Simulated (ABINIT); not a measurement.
**K2S (Fm-3m): G0W0 in ABINIT against the plane-wave cutoff**

Aim: move the plane-wave cutoff of a G0W0 run on K2S (Fm-3m) over a wide range.

Main program and level: ABINIT 10.8.3; PBE and many-body steps on it, plane waves.

### Step 1. Starting point

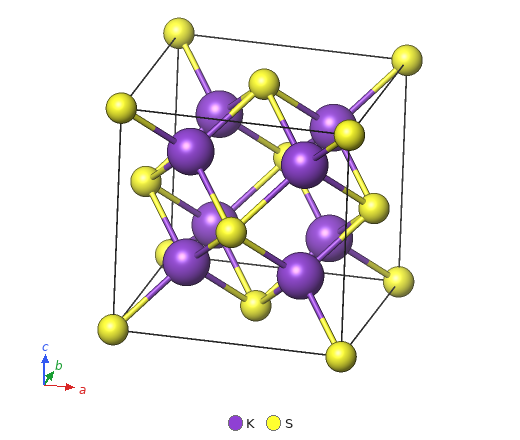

Start, viewed slightly off an axis; potassium purple, sulfur yellow. This picture shows the conventional cell, with its axes. Some periodic images of atoms are drawn too.

The cell and positions come from the Crystallography Open Database and are kept as given unless a step says otherwise.

### Step 2. Empty states on the mesh, 2×2×2 mesh, 192 bands

This step: ABINIT 10.8.3; DFT, PBE, plane waves, norm-conserving pseudopotentials.

The sums over transitions need many empty states on a uniform mesh; this step solves for them.

run.abi

```
acell 3*1.0 Angstrom
rprim 
  -0.000000000000 3.695500000000 3.695500000000
  3.695500000000 -0.000000000000 3.695500000000
  3.695500000000 3.695500000000 -0.000000000000
ntypat 2
znucl 19 16
natom 3
typat 1 1 2
xred 
  0.250000000000 0.250000000000 0.250000000000
  0.750000000000 0.750000000000 0.750000000000
  0.000000000000 0.000000000000 0.000000000000
pp_dirpath "pseudos"
pseudos "K.upf, S.upf"
ecut 33
ngkpt 2 2 2
nshiftk 1
shiftk 0 0 0
kptopt 1
chksymbreak 0
iscf -2
irdden 1
istwfk *1
nband 192
nbdbuf 16
tolwfr 1e-09
nstep 60
prtvol 0
indata_prefix "in"
outdata_prefix "out"
tmpdata_prefix "tmp"
```

The run is started by

```bash
$ OMP_NUM_THREADS=1 mpirun -n 4 abinit run.abi > log
```

Numbers of over 12 decimals in the logs are rounded to 6 here.

The log of the run:

```text
.Version 10.8.3 of ABINIT. v10.8.2 released Aug 2026.

 Symmetries : space group Fm -3 m (#225); Bravais cF (face-center cubic)
[... echo of the input left out ...]
== DATASET  1 ==================================================================
-   mpi_nproc: 4, omp_nthreads: 1 (-1 if OMP is not activated)
-    --> not optimal distribution: autoparal keyword recommended in input file <--

--- !DatasetInfo
iteration_state: {dtset: 1, }
dimensions: {natom: 3, nkpt: 3, mband: 192, nsppol: 1, nspinor: 1, nspden: 1, mpw: 6218, }
cutoff_energies: {ecut:  33.0, pawecutdg:  -1.0, }
[...]
2.81876    2.84835    2.84835    2.84835    2.87367    2.87367    2.87367    2.88379
   2.88379    2.93826    2.93826    2.93941    2.93941    2.93941    3.04714    3.05226
 prteigrs : prtvol=0 or 1, do not print more k-points.

== END DATASET(S) ==============================================================
================================================================================

 -outvars: echo values of variables after computation  --------
            nband         192
             nkpt           3
          spgroup         225
 [... the other variables as echoed above ...]

 Calculation completed.
```

It took 45 s on 4 MPI ranks of Arm Neoverse V2, shared host; peak memory 0.39 GiB; 3 min of CPU time.

This step gave:

* gap: 2.395 eV
* k of the valence top: 0.5, 0.5, 0
* k of the conduction bottom: 0, 0, 0
* least direct gap: 2.597 eV
* k points computed: 3
* lowest point of the top converged band, above the valence top: 73.9178 eV

On this mesh the gap is 2.395 eV.

The density comes from a self-consistent run that is not shown.

### Step 3. Empty states on the mesh, 2×2×2 mesh, 57 bands

Changes to run.abi since step 2:

```diff
@@ -15,3 +15,3 @@
 pseudos "K.upf, S.upf"
-ecut 33
+ecut 20
 ngkpt 2 2 2
@@ -24,4 +24,4 @@
 istwfk *1
-nband 192
-nbdbuf 16
+nband 57
+nbdbuf 4
 tolwfr 1e-09
```

The log of the run:

```text
.Version 10.8.3 of ABINIT. v10.8.2 released Aug 2026.

 Symmetries : space group Fm -3 m (#225); Bravais cF (face-center cubic)
[... echo of the input left out ...]
== DATASET  1 ==================================================================
-   mpi_nproc: 4, omp_nthreads: 1 (-1 if OMP is not activated)
-    --> not optimal distribution: autoparal keyword recommended in input file <--

--- !DatasetInfo
iteration_state: {dtset: 1, }
dimensions: {natom: 3, nkpt: 3, mband: 57, nsppol: 1, nspinor: 1, nspden: 1, mpw: 2914, }
cutoff_energies: {ecut:  20.0, pawecutdg:  -1.0, }
[...]
0.75417    0.75417    0.88172    0.88172    0.92063    0.97877    0.97877    1.02776
   1.02776    1.02776    1.03587    1.03587    1.03587    1.04276    1.04276    1.04276
   1.07558
 prteigrs : prtvol=0 or 1, do not print more k-points.

== END DATASET(S) ==============================================================
================================================================================

 -outvars: echo values of variables after computation  --------
            nband          57
             nkpt           3
          spgroup         225
 [... the other variables as echoed above ...]

 Calculation completed.
```

It took 5.6 s on 4 MPI ranks; peak memory 0.26 GiB; 22 s of CPU time.

Numbers from this step:

- gap: 2.404 eV
- k of the valence top: 0.5, 0.5, 0
- k of the conduction bottom: 0, 0, 0
- least direct gap: 2.603 eV
- k points computed: 3
- lowest point of the top converged band, above the valence top: 26.50 eV

On this mesh the gap is 2.404 eV.

### Step 4. Empty states on the mesh, 2×2×2 mesh, 57 bands

Changes to run.abi since step 3:

```diff
@@ -15,3 +15,3 @@
 pseudos "K.upf, S.upf"
-ecut 20
+ecut 26
 ngkpt 2 2 2
```

The log of the run:

```text
.Version 10.8.3 of ABINIT. v10.8.2 released Aug 2026.

 Symmetries : space group Fm -3 m (#225); Bravais cF (face-center cubic)
[... echo of the input left out ...]
== DATASET  1 ==================================================================
-   mpi_nproc: 4, omp_nthreads: 1 (-1 if OMP is not activated)
-    --> not optimal distribution: autoparal keyword recommended in input file <--

--- !DatasetInfo
iteration_state: {dtset: 1, }
dimensions: {natom: 3, nkpt: 3, mband: 57, nsppol: 1, nspinor: 1, nspden: 1, mpw: 4338, }
cutoff_energies: {ecut:  26.0, pawecutdg:  -1.0, }
[...]
0.75416    0.75416    0.87601    0.87601    0.92004    0.97217    0.97217    1.02633
   1.02633    1.02633    1.03590    1.03590    1.03590    1.04280    1.04280    1.04280
   1.07311
 prteigrs : prtvol=0 or 1, do not print more k-points.

== END DATASET(S) ==============================================================
================================================================================

 -outvars: echo values of variables after computation  --------
            nband          57
             nkpt           3
          spgroup         225
 [... the other variables as echoed above ...]

 Calculation completed.
```

It took 7.2 s on 4 MPI ranks; peak memory 0.28 GiB; 28 s of CPU time.

This step gave:

- gap: 2.396 eV
- k of the valence top: 0.5, 0.5, 0
- k of the conduction bottom: 0, 0, 0
- least direct gap: 2.598 eV
- k points computed: 3
- lowest point of the top converged band, above the valence top: 26.51 eV

On this mesh the gap is 2.396 eV.

### Step 5. Empty states on the mesh, 2×2×2 mesh, 57 bands

Changes to run.abi since step 4:

```diff
@@ -15,3 +15,3 @@
 pseudos "K.upf, S.upf"
-ecut 26
+ecut 41
 ngkpt 2 2 2
```

The log of the run:

```text
.Version 10.8.3 of ABINIT. v10.8.2 released Aug 2026.

 Symmetries : space group Fm -3 m (#225); Bravais cF (face-center cubic)
[... echo of the input left out ...]
== DATASET  1 ==================================================================
-   mpi_nproc: 4, omp_nthreads: 1 (-1 if OMP is not activated)
-    --> not optimal distribution: autoparal keyword recommended in input file <--

--- !DatasetInfo
iteration_state: {dtset: 1, }
dimensions: {natom: 3, nkpt: 3, mband: 57, nsppol: 1, nspinor: 1, nspden: 1, mpw: 8609, }
cutoff_energies: {ecut:  41.0, pawecutdg:  -1.0, }
[...]
0.75415    0.75415    0.87484    0.87484    0.91997    0.97090    0.97090    1.02601
   1.02601    1.02601    1.03588    1.03588    1.03588    1.04279    1.04279    1.04279
   1.07460
 prteigrs : prtvol=0 or 1, do not print more k-points.

== END DATASET(S) ==============================================================
================================================================================

 -outvars: echo values of variables after computation  --------
            nband          57
             nkpt           3
          spgroup         225
 [... the other variables as echoed above ...]

 Calculation completed.
```

Run time: 13 s. Hardware: 4 MPI ranks; peak memory 0.35 GiB.

Numbers from this step:

* gap: 2.395 eV
* k of the valence top: 0.5, 0.5, 0
* k of the conduction bottom: 0, 0, 0
* least direct gap: 2.597 eV
* k points computed: 3
* lowest point of the top converged band, above the valence top: 26.51 eV

On this mesh the gap is 2.395 eV.

### Step 6. Screening, 2×2×2 mesh, 53 bands, screening to 106.1 eV

The RPA dielectric matrix is built and inverted for each q.

This step: RPA screening on PBE, plane waves, norm-conserving pseudopotentials.

Changes to run.abi since step 5:

```diff
@@ -15,3 +15,3 @@
 pseudos "K.upf, S.upf"
-ecut 41
+ecut 20
 ngkpt 2 2 2
@@ -21,10 +21,11 @@
 chksymbreak 0
-iscf -2
-irdden 1
 istwfk *1
-nband 57
-nbdbuf 4
-tolwfr 1e-09
-nstep 60
-prtvol 0
+occopt 1
+irdwfk 1
+optdriver 3
+nband 53
+ecuteps 3.9
+inclvkb 2
+awtr 1
+symchi 1
 indata_prefix "in"
```

The log of the run:

```text
.Version 10.8.3 of ABINIT. v10.8.2 released Aug 2026.

 Symmetries : space group Fm -3 m (#225); Bravais cF (face-center cubic)
[... echo of the input left out ...]
== DATASET  1 ==================================================================
-   mpi_nproc: 4, omp_nthreads: 1 (-1 if OMP is not activated)

--- !DatasetInfo
iteration_state: {dtset: 1, }
dimensions: {natom: 3, nkpt: 3, mband: 53, nsppol: 1, nspinor: 1, nspden: 1, mpw: 2914, }
cutoff_energies: {ecut:  20.0, pawecutdg:  -1.0, }
electrons: {nelect:   2.40000000E+01, charge:   0.00000000E+00, occopt:   1.00000000E+00, tsmear:   1.00000000E-02, }

 SCREENING: Calculation of the susceptibility and dielectric matrices

 Based on a program developped by R.W. Godby, V. Olevano, G. Onida, and L. Reining.
 Incorporated in ABINIT by V. Olevano, G.-M. Rignanese, and M. Torrent.
.Using double precision arithmetic ; gwpc =  8

[... cell and pseudopotentials left out ...]
--------------------------------------------------------------------------------

 ==== K-mesh for the wavefunctions ====
 Number of points in the irreducible wedge :     3
[... list of points left out ...]
 Together with 48 symmetry operations and time-reversal symmetry
 yields     8 points in the full Brillouin Zone.

 ==== Q-mesh for the screening function ====
 Number of points in the irreducible wedge :     3
[... list of points left out ...]
 Together with 48 symmetry operations and time-reversal symmetry
 yields     8 points in the full Brillouin Zone.

 setmesh: FFT mesh size selected  =    30x   30x   30
          total number of points  =        27000

 vcoul_init : cutoff-mode = AUXILIARY_FUNCTION
 q-points for optical limit:   1
     1)      0.000010    0.000020    0.000030

- screening: taking advantage of time-reversal symmetry
- Maximum band index for partially occupied states nbvw = 12
- Remaining bands to be divided among processors   nbcw = 41
- Number of bands treated by each node ~10

 Number of electrons calculated from density =   24.0000; Expected =   24.0000
 average of density, n =  0.035234
 r_s =    1.8923
 omega_plasma =   18.1067 [eV]

 calculating chi0 at frequencies [eV] :
  1    0.000000E+00    0.000000E+00
  2    0.000000E+00    1.810665E+01

--------------------------------------------------------------------------------
  q-point number  1        q = ( 0.000000, 0.000000, 0.000000) [r.l.u.]
--------------------------------------------------------------------------------
[... chi0 elements left out ...]
 For q-point:  0.000010 0.000020 0.000030
  dielectric constant =   3.4858
  dielectric constant without local fields =   4.2640

  Average fulfillment of the sum rule on Im[epsilon] for q-point    1 :     49.02  [%]
[... wings left out ...]
  q-point number  2        q = ( 0.500000, 0.000000, 0.000000) [r.l.u.]
--------------------------------------------------------------------------------
[... chi0 elements left out ...]
  Average fulfillment of the sum rule on Im[epsilon] for q-point    2 :     58.94  [%]

 [... 1 further q-points ...]
```

It took 3.1 s on 4 MPI ranks; peak memory 0.25 GiB; 12 s of CPU time.

Numbers from this step:

- ε∞ with local fields, on this mesh, along the program's q direction: 3.486
- the same without local fields: 4.264
- plasma frequency: 18.11 eV
- plane waves in the screening matrix: 259

Local fields lower ε∞ by 18 %. On a Γ-centred mesh this coarse the value itself is usually too large, while a short band sum pulls it down.

### Step 7. 20 Ha

This step: G0W0 on PBE, plane waves, norm-conserving pseudopotentials.

Changes to run.abi since step 6:

```diff
@@ -24,8 +24,17 @@
 irdwfk 1
-optdriver 3
+optdriver 4
 nband 53
+gwcalctyp 0
+ecutsigx 20
+symsigma 1
+nkptgw 2
+kptgw 
+  0.5000000000 0.5000000000 0.0000000000
+  0.0000000000 0.0000000000 0.0000000000
+bdgw 
+  11 14
+  10 15
 ecuteps 3.9
-inclvkb 2
-awtr 1
-symchi 1
+irdscr 1
+ppmodel 1
 indata_prefix "in"
```

The log of the run:

```text
.Version 10.8.3 of ABINIT. v10.8.2 released Aug 2026.

 Symmetries : space group Fm -3 m (#225); Bravais cF (face-center cubic)
[... echo of the input left out ...]
== DATASET  1 ==================================================================
-   mpi_nproc: 4, omp_nthreads: 1 (-1 if OMP is not activated)

--- !DatasetInfo
iteration_state: {dtset: 1, }
dimensions: {natom: 3, nkpt: 3, mband: 53, nsppol: 1, nspinor: 1, nspden: 1, mpw: 2914, }
cutoff_energies: {ecut:  20.0, pawecutdg:  -1.0, }
electrons: {nelect:   2.40000000E+01, charge:   0.00000000E+00, occopt:   1.00000000E+00, tsmear:   1.00000000E-02, }

 SIGMA: Calculation of the GW corrections

 Based on a program developped by R.W. Godby, V. Olevano, G. Onida, and L. Reining.
 Incorporated in ABINIT by V. Olevano, G.-M. Rignanese, and M. Torrent.
.Using double precision arithmetic ; gwpc =  8

[... cell and pseudopotentials left out ...]
--------------------------------------------------------------------------------

 ==== K-mesh for the wavefunctions ====
 Number of points in the irreducible wedge :     3
[... list of points left out ...]
 Together with 48 symmetry operations and time-reversal symmetry
 yields     8 points in the full Brillouin Zone.

 ==== Q-mesh for screening function ====
 Number of points in the irreducible wedge :     3
[... list of points left out ...]
 Together with 48 symmetry operations and time-reversal symmetry
 yields     8 points in the full Brillouin Zone.

 vcoul_init : cutoff-mode = AUXILIARY_FUNCTION
 q-points for optical limit:   1
     1)      0.000010    0.000020    0.000030
 setmesh: FFT mesh size selected  =    40x   40x   40
          total number of points  =        64000

 Number of electrons calculated from density =   24.0000; Expected =   24.0000
 average of density, n =  0.035234
 r_s =    1.8923
 omega_plasma =   18.1067 [eV]

 === KS Band Gaps ===
  >>>> For spin  1
   Minimum direct gap =   2.6029 [eV], located at k-point      :   0.0000  0.0000  0.0000
   Fundamental gap    =   2.4040 [eV], Top of valence bands at :   0.5000  0.5000  0.0000
                                       Bottom of conduction at :   0.0000  0.0000  0.0000
 SIGMA fundamental parameters:
 PLASMON POLE MODEL  1
 number of plane-waves for SigmaX                 2891
 number of plane-waves for SigmaC and W            259
 number of plane-waves for wavefunctions          2891
 number of bands                                    53
 number of independent spin polarizations            1
 number of spinorial components                      1
 number of k-points in IBZ                           3
 number of q-points in IBZ                           3
 number of symmetry operations                      48
 number of k-points in BZ                            8
 number of q-points in BZ                            8
 number of frequencies for dSigma/dE                 9
 frequency step for dSigma/dE [eV]                0.25
 number of omega for Sigma on real axis              0
 max omega for Sigma on real axis  [eV]           0.00
 zcut for avoiding poles [eV]                     0.10

 EPSILON^-1 parameters (SCR file):
 dimension of the eps^-1 matrix on file            259
 dimension of the eps^-1 matrix used               259
 number of plane-waves for wavefunctions          2891
 number of bands                                    53
 number of q-points in IBZ                           3
 number of frequencies                               2
 number of real frequencies                          1
 number of imag frequencies                          1

 matrix elements of self-energy operator (all in [eV])

 Perturbative Calculation

--- !SelfEnergy_ee
iteration_state: {dtset: 1, }
kpoint     : [   0.500,    0.500,    0.000, ]
spin       : 1
KS_gap     :    3.520
QP_gap     :    4.762
Delta_QP_KS:    1.242
data: !SigmaeeData |
     Band     E0 <VxcDFT>   SigX SigC(E0)      Z dSigC/dE  Sig(E)    E-E0       E
       11   1.687 -12.038 -15.036   2.257   0.789  -0.268 -12.623  -0.585   1.102
       12   1.687 -12.038 -15.036   2.257   0.789  -0.268 -12.623  -0.585   1.102
       13   5.207  -5.851  -2.482  -2.593   0.847  -0.181  -5.194   0.657   5.865
       14   7.026  -8.372  -3.778  -2.719   0.839  -0.192  -6.798   1.573   8.599

--- !SelfEnergy_ee
iteration_state: {dtset: 1, }
kpoint     : [   0.000,    0.000,    0.000, ]
spin       : 1
KS_gap     :    2.603
QP_gap     :    3.844
Delta_QP_KS:    1.241
data: !SigmaeeData |
     Band     E0 <VxcDFT>   SigX SigC(E0)      Z dSigC/dE  Sig(E)    E-E0       E
       10   1.488 -11.636 -14.600   2.230   0.789  -0.267 -12.215  -0.579   0.910
       11   1.488 -11.636 -14.600   2.230   0.789  -0.267 -12.215  -0.579   0.910
       12   1.488 -11.636 -14.600   2.230   0.789  -0.267 -12.215  -0.579   0.910
       13   4.091  -6.251  -2.793  -2.672   0.843  -0.186  -5.588   0.663   4.754
       14   7.207  -8.851  -3.990  -2.655   0.839  -0.192  -7.001   1.850   9.057
       15   7.207  -8.851  -3.990  -2.655   0.839  -0.192  -7.001   1.850   9.057

== END DATASET(S) ==============================================================
================================================================================

 -outvars: echo values of variables after computation  --------
           etotal      0.0000000000E+00
            nband          53
             nkpt           3
          spgroup         225
 [... the other variables as echoed above ...]

 Calculation completed.
```

The job ended after 3.6 s (4 MPI ranks; peak memory 0.47 GiB; 14 s of CPU time).

Numbers from this step:

```yaml
g0w0_gap_on_the_points_computed: 3.652 eV
starting_gap_on_the_mesh: 2.404 eV
k_of_the_valence_top: 0.5, 0.5, 0
k_of_the_conduction_bottom: 0, 0, 0
z_at_the_valence_top: 0.789
z_at_the_conduction_bottom: 0.843
least_direct_g0w0_gap_on_the_computed_points: 3.844 eV
```

[end of part 1 of 2]

[Paths, hosts, dates, memory and timing lines, banners, echoed tables and standing remarks are left out of the program output.]

[Logs are printed without paths, hosts, clocks, repeated set-up lines and the standing remarks that a program may print on its own settings, such as how far it seeks lower states.]

[Runs of the session that timed out or met a known fault of the program may be left out.]

[Hosts, paths, dates, database ids (printed as entryN), source tags and the programs' standing remarks are cut or masked in the printed files.]

[G0W0 gaps are taken among the corrected bands and points alone; a level outside them can change the order at an edge.]

[Where the unnamed code stands beside ABINIT at settings called matched, ABINIT's density can come from a denser mesh and the files from another edition; pairs whose starting gaps differed by over 0.03 eV were left out, so agreement reads better than it is.]
